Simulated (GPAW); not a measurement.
# BeS with and without local fields

BeS in the cubic space group F4̄3m; a = 4.850 Å. The run used PBE in GPAW, in the random-phase approximation with local fields, on a mesh of 12 × 12 × 12 k-points, with Lorentzian lines of 0.30 eV full width, widened afterwards by a Gaussian of 0.45 eV to dampen the ripples of the k-mesh.

The dashed curve comes from the same bands and matrix elements, but takes the inner field as uniform.

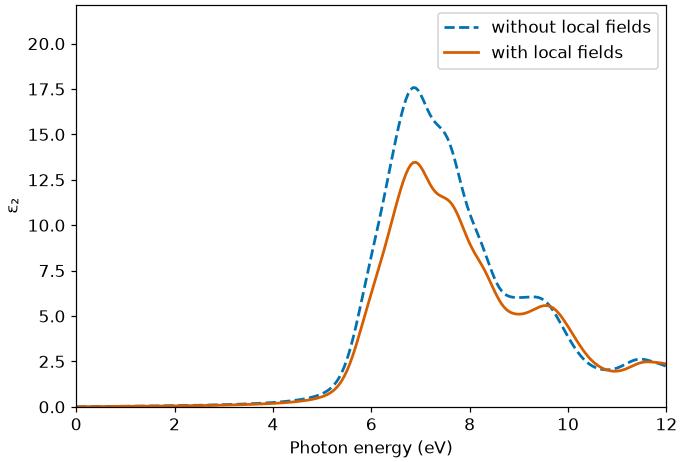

Local fields take the electrons' dielectric constant ε∞ from 5.67 to 4.95, a change of −12.6 %. Over the range shown they shrink the area under ε₂ by 17 %. The tallest peak of ε₂ stays near 6.9 eV while its height goes from 17.6 to 13.5.

Small bumps, above all near the onset, can be left over from the k-mesh. The attraction between electron and hole is left out; it would move strength to lower energies. The smallest gap of all, 3.10 eV on the mesh, is indirect; the weak absorption that sets in there needs phonons and is missing here. PBE as a rule gives too small gaps, so direct absorption probably starts at a higher energy in the real crystal.

Values given without a source come from calculations.

Measured cost of this study's runs, whether or not they are used above (GPAW, PBE, BeS, 2 atoms, cutoff 500 eV), all on 1 thread of Intel Xeon at 2.50GHz (Skylake/Cascade Lake), shared host:

| run | k-mesh | local-field cutoff | wall time |
| --- | --- | --- | --- |
| SCF | 8×8×8 | – | 10 s |
| states at fixed density | 12×12×12 | – | 60 s |
| dielectric function | 12×12×12 | 50 eV | 12 s |

Each time is that of one step. Some steps read the files of earlier runs, which need not all be listed here.
